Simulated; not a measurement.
# Vibrational modes of Rb₂O₂

Rb₂O₂, orthorhombic, space group Immm (No. 71); a = 4.062 Å, b = 5.811 Å and c = 6.832 Å. The arrows show how the atoms move in two of the vibrations at the zone centre; half a period later all arrows turn round. Modes computed with LDA by linear response, at the computed lattice constants.

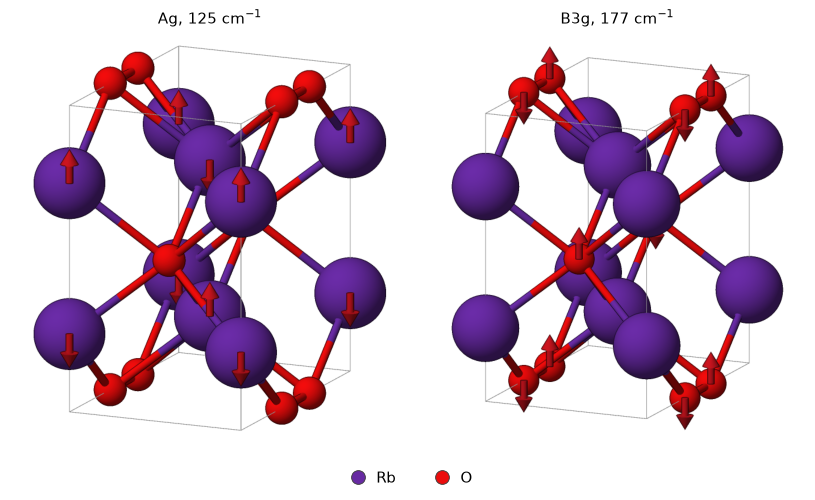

- The Ag mode at 125 cm⁻¹: Rb has 100 % of the kinetic energy. It absorbs no infrared light.
- The B3g mode at 177 cm⁻¹: O has 92 % of the kinetic energy. It absorbs no infrared light.

Measured cost: 4.2 min on 2 threads of Arm Neoverse V2, shared host (DFPT phonons, LDA, RbO, 4 atoms, k-mesh 8×8×8, cutoff 420 eV).
